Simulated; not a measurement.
**AlP: density, localisation and related maps**

```yaml
crystal:
  lattice:
    - [3.60083, 0.00000, 0.00000]
    - [-1.80041, 3.11841, 0.00000]
    - [0.00000, 0.00000, 5.78626]
  atoms:
    - { symbol: Al, position: [0.00000, 0.00000, 0.00000] }
    - { symbol: Al, position: [0.00000, 0.00000, 0.50000] }
    - { symbol: P, position: [0.66667, 0.33333, 0.25000] }
    - { symbol: P, position: [0.33333, 0.66667, 0.75000] }
```

Space group P6₃/mmc; a structure from a database of computed crystals, not necessarily the ambient phase; a generated structure, not necessarily the stable one.

These are results of an electronic-structure code, DFT PBE, scalar-relativistic, plane waves, PAW, not measurements.

In a PAW calculation such maps are meaningful between the atoms, not at the nuclei.

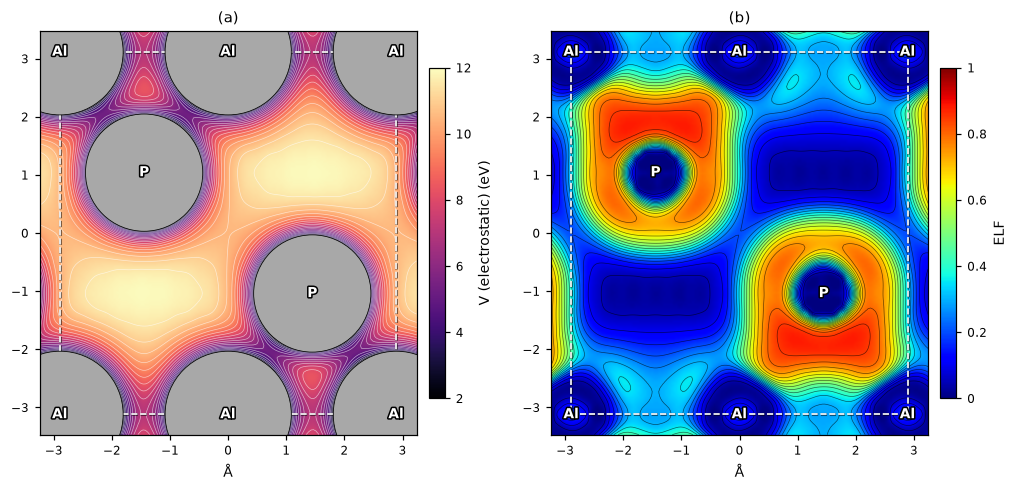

Figure 1. (a) electrostatic potential (local pseudopotential plus Hartree) felt by an electron; (b) ELF on the (110) plane of the conventional cell. Grey discs cover the atomic cores in the potential map.

What do the fields say about this system?

Answer. Atoms in the plane: Al and P. Al–P (2.53 Å): the ELF peaks at about 0.90 in the valence shell of P, 0.9 Å from its nucleus, and is about 0.85 at the midpoint. Outside the cores the potential energy rises away from the atoms and is highest about 2.1 Å from the nearest atoms; its zero is arbitrary.

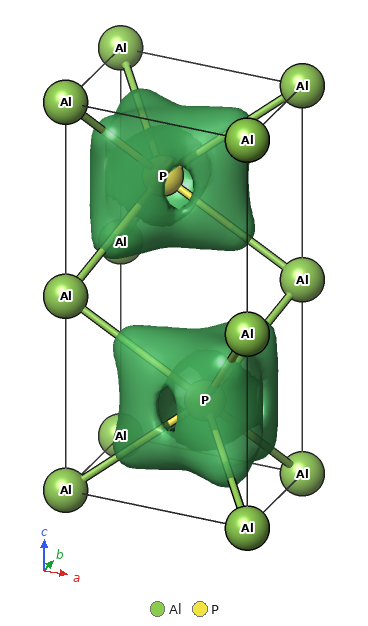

Figure 2. Isosurface of the ELF at 0.75 (green), seen slightly off an axis. Core shells and regions of very low density are left out. Sticks mark near contacts.

What do the ELF domains correspond to?

Answer. The surface consists of two regions on P in which the atom's valence shell and bonds are merged, counted in one cell of 4 atoms. Any copies at cell faces, edges or corners count once.

Does the calculation make it a metal, or give it a gap?

Answer. It is metallic or semimetallic at this level of theory: no gap opens.

What Bader charges does the calculation give?

Answer. Electrons move from Al towards P. Bader charges: Al +2.06 and P −2.06 e.

Cost: the PBE single point behind this (4 atoms in its input) took 31 s on one thread of AMD EPYC 9B14 (Zen 4), with a peak memory of 0.43 GiB. Command: `dft run input.yaml --threads 1 --pin off --max-ram 2560MiB --backend cpu --events-out ev --progress --plain --runs-dir out`. The host was shared, and the program was a development build.
